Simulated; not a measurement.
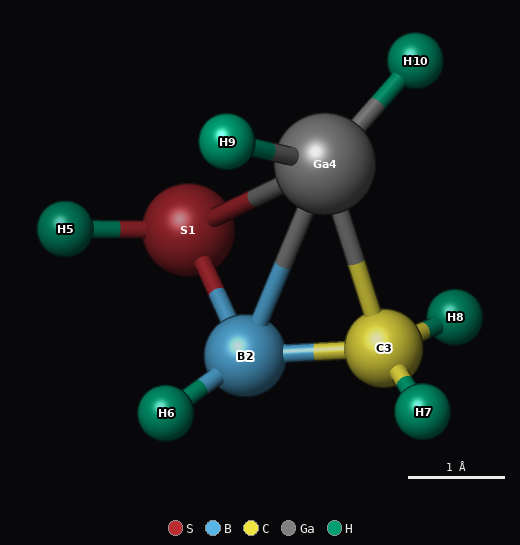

**Figure 1.** The starting structure (ball-and-stick view, seen at a tilt; atoms are numbered from 1 in the order of the input). Sticks mark near contacts.

**Molecular dynamics of CH$_{6}$BGaS (part 1 of 2)**

System: CH$_{6}$BGaS.
Method: RKS PBE/def2-SVP.

The geometry comes from this level: PBE0-D4/def2-TZVP. Figures and captions count atoms from 1; the log counts them from 0 in places.

### Input file
```yaml
crystal:
  periodic: [false, false, false]
  atoms:
    - {symbol: S, position_ang: [-1.120167, 0.354943, -1.437712]}
    - {symbol: B, position_ang: [-0.866323, -0.626164, 0.126024]}
    - {symbol: C, position_ang: [0.510438, -1.159592, 0.305006]}
    - {symbol: Ga, position_ang: [0.938147, 0.900695, 0.123904]}
    - {symbol: H, position_ang: [-2.147849, 1.109312, -1.016748]}
    - {symbol: H, position_ang: [-1.699398, -0.519326, 0.971487]}
    - {symbol: H, position_ang: [0.771515, -1.652865, 1.236788]}
    - {symbol: H, position_ang: [1.117014, -1.489329, -0.537087]}
    - {symbol: H, position_ang: [0.426424, 1.958305, 1.153200]}
    - {symbol: H, position_ang: [2.070200, 1.124030, -0.924852]}
basis:
  gaussian: {orbitals: def2-SVP}
hamiltonian: {xc: {name: PBE}}
md: {timestep: 1 fs, n_steps: 50, ensemble: nve, temperature: 1500, initial_velocities: maxwell_boltzmann, seed: 955}
```

Command:
```bash
dft run in.yaml --threads 4 --pin off --events-out ev --progress --plain --max-ram 10444MiB
```

### Log
```
Functional definition: PBE
  name "PBE"
  cite "Perdew, Burke & Ernzerhof, Phys. Rev. Lett. 77, 3865 (1996) doi:10.1103/PhysRevLett.77.3865"
  parent pbe
  parameter kappa = 0.804
  parameter beta = 0.06672455060314922
  exchange = pbe_x(kappa = kappa, mu = beta*pi^2/3)
  correlation = pbe_c(beta = beta)
1220 factors; their error is unknown
mean field evaluation 1: about -64987.0067 eV, gradient 6.8e1 eV
mean field evaluation 2: about -64936.3567 eV, gradient 1.3e2 eV
mean field evaluation 4: about -64997.6256 eV, gradient 1.3e1 eV
mean field evaluation 8: about -64998.0882 eV, gradient 2.5e-1 eV
mean field evaluation 16: about -64998.0345 eV, gradient 3.2e-4 eV
mean field -64998.03451091 eV, -2388.6337110258 hartree, gradient 2.5e-5 eV, S^2 0.000000; 0 other end points of the search recorded, 0 dependent functions left out
the calculation of the forces begins
reference -64998.03455165 eV, -2388.6337125230 hartree; 32, 32 occupied and 76, 76 virtual orbitals, 1220 factors
md step     0: t =     0.00 fs  T =  1500.0 K  F+E_penalty+E_count = -64998.03451091 eV  E_kin = 1.551120 eV  conserved = -64996.48339092 eV  (28 SCF iters)
these checks for a lower state are left out or cut short: starts, cluster_reference, orbital_swaps, neighbouring_geometries, increment
1220 factors; their error is unknown
mean field -64997.88921850 eV, -2388.6283716282 hartree, gradient 1.8e-5 eV, S^2 0.000000; 0 other end points of the search recorded, 0 dependent functions left out
the calculation of the forces begins
reference -64997.88925919 eV, -2388.6283731237 hartree; 32, 32 occupied and 76, 76 virtual orbitals, 1220 factors
md step     1: t =     1.00 fs  T =  1372.0 K  F+E_penalty+E_count = -64997.88921850 eV  E_kin = 1.418785 eV  conserved = -64996.47043359 eV  (28 SCF iters)
[... from here on the SCF iterations and repeated set-up lines of each step are left out, up to the last step ...]
md step     2: t =     2.00 fs  T =  1093.8 K  F+E_penalty+E_count = -64997.57850139 eV  E_kin = 1.131079 eV  conserved = -64996.44742270 eV  (29 SCF iters)
md step     3: t =     3.00 fs  T =   956.4 K  F+E_penalty+E_count = -64997.43232051 eV  E_kin = 0.988968 eV  conserved = -64996.44335272 eV  (29 SCF iters)
md step     4: t =     4.00 fs  T =  1030.1 K  F+E_penalty+E_count = -64997.52058983 eV  E_kin = 1.065178 eV  conserved = -64996.45541232 eV  (29 SCF iters)
md step     5: t =     5.00 fs  T =  1166.5 K  F+E_penalty+E_count = -64997.67031794 eV  E_kin = 1.206299 eV  conserved = -64996.46401940 eV  (29 SCF iters)
md step     6: t =     6.00 fs  T =  1216.1 K  F+E_penalty+E_count = -64997.72772660 eV  E_kin = 1.257508 eV  conserved = -64996.47021885 eV  (29 SCF iters)
md step     7: t =     7.00 fs  T =  1086.0 K  F+E_penalty+E_count = -64997.59418965 eV  E_kin = 1.123061 eV  conserved = -64996.47112887 eV  (29 SCF iters)
md step     8: t =     8.00 fs  T =   815.2 K  F+E_penalty+E_count = -64997.29439230 eV  E_kin = 0.842985 eV  conserved = -64996.45140773 eV  (28 SCF iters)
md step     9: t =     9.00 fs  T =   675.8 K  F+E_penalty+E_count = -64997.13440510 eV  E_kin = 0.698792 eV  conserved = -64996.43561358 eV  (29 SCF iters)
md step    10: t =    10.00 fs  T =   833.2 K  F+E_penalty+E_count = -64997.31955565 eV  E_kin = 0.861566 eV  conserved = -64996.45798923 eV  (30 SCF iters)
md step    11: t =    11.00 fs  T =  1040.9 K  F+E_penalty+E_count = -64997.55057328 eV  E_kin = 1.076347 eV  conserved = -64996.47422618 eV  (29 SCF iters)
md step    12: t =    12.00 fs  T =  1054.9 K  F+E_penalty+E_count = -64997.56144083 eV  E_kin = 1.090867 eV  conserved = -64996.47057334 eV  (30 SCF iters)
md step    13: t =    13.00 fs  T =   882.7 K  F+E_penalty+E_count = -64997.37578629 eV  E_kin = 0.912829 eV  conserved = -64996.46295744 eV  (30 SCF iters)
md step    14: t =    14.00 fs  T =   646.0 K  F+E_penalty+E_count = -64997.12056324 eV  E_kin = 0.667966 eV  conserved = -64996.45259756 eV  (29 SCF iters)
md step    15: t =    15.00 fs  T =   515.8 K  F+E_penalty+E_count = -64996.97458192 eV  E_kin = 0.533375 eV  conserved = -64996.44120708 eV  (30 SCF iters)
md step    16: t =    16.00 fs  T =   627.1 K  F+E_penalty+E_count = -64997.09761882 eV  E_kin = 0.648462 eV  conserved = -64996.44915728 eV  (29 SCF iters)
md step    17: t =    17.00 fs  T =   864.0 K  F+E_penalty+E_count = -64997.36652883 eV  E_kin = 0.893491 eV  conserved = -64996.47303808 eV  (30 SCF iters)
md step    18: t =    18.00 fs  T =   923.2 K  F+E_penalty+E_count = -64997.43770802 eV  E_kin = 0.954657 eV  conserved = -64996.48305097 eV  (29 SCF iters)
md step    19: t =    19.00 fs  T =   696.7 K  F+E_penalty+E_count = -64997.18157613 eV  E_kin = 0.720466 eV  conserved = -64996.46111037 eV  (30 SCF iters)
md step    20: t =    20.00 fs  T =   469.9 K  F+E_penalty+E_count = -64996.92369756 eV  E_kin = 0.485867 eV  conserved = -64996.43783040 eV  (28 SCF iters)
md step    21: t =    21.00 fs  T =   500.4 K  F+E_penalty+E_count = -64996.97358712 eV  E_kin = 0.517501 eV  conserved = -64996.45608591 eV  (28 SCF iters)
md step    22: t =    22.00 fs  T =   610.2 K  F+E_penalty+E_count = -64997.10080916 eV  E_kin = 0.631008 eV  conserved = -64996.46980155 eV  (29 SCF iters)
md step    23: t =    23.00 fs  T =   598.0 K  F+E_penalty+E_count = -64997.08068220 eV  E_kin = 0.618359 eV  conserved = -64996.46232345 eV  (29 SCF iters)
md step    24: t =    24.00 fs  T =   515.4 K  F+E_penalty+E_count = -64996.98659015 eV  E_kin = 0.533010 eV  conserved = -64996.45358027 eV  (29 SCF iters)
md step    25: t =    25.00 fs  T =   474.6 K  F+E_penalty+E_count = -64996.94322824 eV  E_kin = 0.490797 eV  conserved = -64996.45243106 eV  (29 SCF iters)
md step    26: t =    26.00 fs  T =   501.6 K  F+E_penalty+E_count = -64996.97583698 eV  E_kin = 0.518652 eV  conserved = -64996.45718548 eV  (29 SCF iters)
md step    27: t =    27.00 fs  T =   548.3 K  F+E_penalty+E_count = -64997.02778813 eV  E_kin = 0.567014 eV  conserved = -64996.46077375 eV  (29 SCF iters)
md step    28: t =    28.00 fs  T =   577.1 K  F+E_penalty+E_count = -64997.05825580 eV  E_kin = 0.596752 eV  conserved = -64996.46150393 eV  (29 SCF iters)
md step    29: t =    29.00 fs  T =   569.0 K  F+E_penalty+E_count = -64997.05601279 eV  E_kin = 0.588401 eV  conserved = -64996.46761130 eV  (28 SCF iters)
md step    30: t =    30.00 fs  T =   494.5 K  F+E_penalty+E_count = -64996.97155091 eV  E_kin = 0.511357 eV  conserved = -64996.46019409 eV  (29 SCF iters)
md step    31: t =    31.00 fs  T =   467.4 K  F+E_penalty+E_count = -64996.93075139 eV  E_kin = 0.483314 eV  conserved = -64996.44743760 eV  (28 SCF iters)
md step    32: t =    32.00 fs  T =   592.2 K  F+E_penalty+E_count = -64997.07627032 eV  E_kin = 0.612420 eV  conserved = -64996.46384992 eV  (28 SCF iters)
md step    33: t =    33.00 fs  T =   688.4 K  F+E_penalty+E_count = -64997.18381307 eV  E_kin = 0.711834 eV  conserved = -64996.47197868 eV  (28 SCF iters)
md step    34: t =    34.00 fs  T =   622.6 K  F+E_penalty+E_count = -64997.10561905 eV  E_kin = 0.643784 eV  conserved = -64996.46183493 eV  (28 SCF iters)
md step    35: t =    35.00 fs  T =   494.3 K  F+E_penalty+E_count = -64996.96194125 eV  E_kin = 0.511190 eV  conserved = -64996.45075127 eV  (27 SCF iters)
md step    36: t =    36.00 fs  T =   454.5 K  F+E_penalty+E_count = -64996.91620227 eV  E_kin = 0.469977 eV  conserved = -64996.44622564 eV  (29 SCF iters)
md step    37: t =    37.00 fs  T =   571.6 K  F+E_penalty+E_count = -64997.04030777 eV  E_kin = 0.591113 eV  conserved = -64996.44919500 eV  (28 SCF iters)
md step    38: t =    38.00 fs  T =   799.5 K  F+E_penalty+E_count = -64997.28694279 eV  E_kin = 0.826777 eV  conserved = -64996.46016530 eV  (29 SCF iters)
md step    39: t =    39.00 fs  T =   979.5 K  F+E_penalty+E_count = -64997.48862510 eV  E_kin = 1.012836 eV  conserved = -64996.47578927 eV  (28 SCF iters)
md step    40: t =    40.00 fs  T =   925.2 K  F+E_penalty+E_count = -64997.43472705 eV  E_kin = 0.956779 eV  conserved = -64996.47794806 eV  (29 SCF iters)
md step    41: t =    41.00 fs  T =   676.1 K  F+E_penalty+E_count = -64997.14825194 eV  E_kin = 0.699122 eV  conserved = -64996.44912992 eV  (29 SCF iters)
md step    42: t =    42.00 fs  T =   597.4 K  F+E_penalty+E_count = -64997.05276440 eV  E_kin = 0.617775 eV  conserved = -64996.43498901 eV  (29 SCF iters)
md step    43: t =    43.00 fs  T =   839.0 K  F+E_penalty+E_count = -64997.33298907 eV  E_kin = 0.867632 eV  conserved = -64996.46535730 eV  (29 SCF iters)
md step    44: t =    44.00 fs  T =  1059.0 K  F+E_penalty+E_count = -64997.57572668 eV  E_kin = 1.095105 eV  conserved = -64996.48062214 eV  (29 SCF iters)
md step    45: t =    45.00 fs  T =  1012.2 K  F+E_penalty+E_count = -64997.51528819 eV  E_kin = 1.046649 eV  conserved = -64996.46863961 eV  (29 SCF iters)
md step    46: t =    46.00 fs  T =   804.1 K  F+E_penalty+E_count = -64997.28486632 eV  E_kin = 0.831529 eV  conserved = -64996.45333744 eV  (29 SCF iters)
md step    47: t =    47.00 fs  T =   640.4 K  F+E_penalty+E_count = -64997.10760537 eV  E_kin = 0.662264 eV  conserved = -64996.44534131 eV  (29 SCF iters)
md step    48: t =    48.00 fs  T =   642.9 K  F+E_penalty+E_count = -64997.11017752 eV  E_kin = 0.664803 eV  conserved = -64996.44537406 eV  (29 SCF iters)
md step    49: t =    49.00 fs  T =   811.1 K  F+E_penalty+E_count = -64997.29197119 eV  E_kin = 0.838771 eV  conserved = -64996.45319998 eV  (29 SCF iters)
these checks for a lower state are left out or cut short: starts, cluster_reference, orbital_swaps, neighbouring_geometries, increment
1220 factors; their error is unknown
mean field -64997.52915525 eV, -2388.6151395479 hartree, gradient 2.2e-5 eV, S^2 0.000000; 0 other end points of the search recorded, 0 dependent functions left out
the calculation of the forces begins
reference -64997.52919512 eV, -2388.6151410129 hartree; 32, 32 occupied and 76, 76 virtual orbitals, 1220 factors
1220 factors; their error is unknown
mean field evaluation 416: about -64994.4172 eV, gradient 3.1e1 eV
mean field -64997.52915525 eV, -2388.6151395479 hartree, gradient 2.2e-5 eV, S^2 0.000000; 1 other end points of the search recorded, 0 dependent functions left out
the calculation of the forces begins
reference -64997.52919512 eV, -2388.6151410129 hartree; 32, 32 occupied and 76, 76 virtual orbitals, 1220 factors
md step    50: t =    50.00 fs  T =  1026.8 K  F+E_penalty+E_count = -64997.52915525 eV  E_kin = 1.061776 eV  conserved = -64996.46737890 eV  (29 SCF iters)
```

Time and hardware: the run behind this (10 atoms in its input) took 35 s of wall time on 4 threads of Intel Xeon Platinum 8488C. The host was shared, so the time is rough. The program was a development build.
